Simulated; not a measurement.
# Structure of HfBr₄

HfBr₄ (space group Pa3̄, No. 205), a = 11.769 Å. This is the relaxed structure, by r²SCAN.

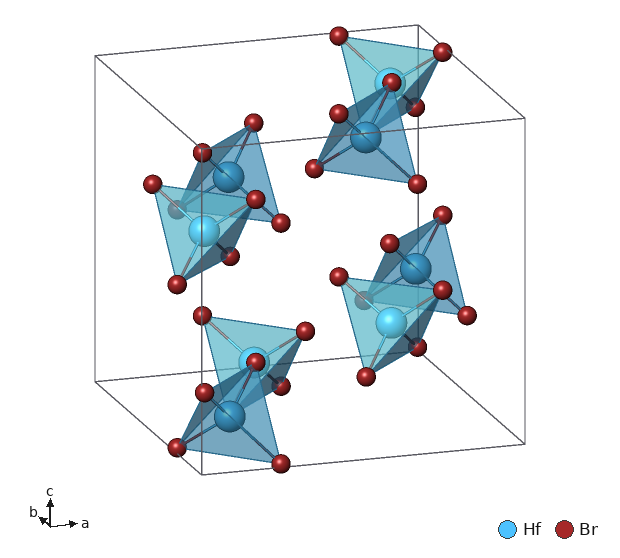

The Hf atoms sit inside the shaded polyhedra. The frame is the conventional cell.

Around each Hf lie four Br, at the corners of a regular tetrahedron, 2.45 Å away. No two HfBr₄ tetrahedra have an atom in common. Each Br is bound to one Hf. The bonds drawn end within small groups of atoms, which aren't bound to one another.

The conventional cell holds 8 formula units in 1630.3 Å³, which makes a density of 4.06 g/cm³. The structure is taken as given: this run doesn't tell whether it is the form that the compound takes at room conditions.

The run (cell relaxation, r2SCAN, HfBr4, 40 atoms, k-mesh 3×3×3, cutoff 500 eV) took 2.9 min on 4 threads of Intel Xeon Platinum 8488C (Sapphire Rapids), shared host.
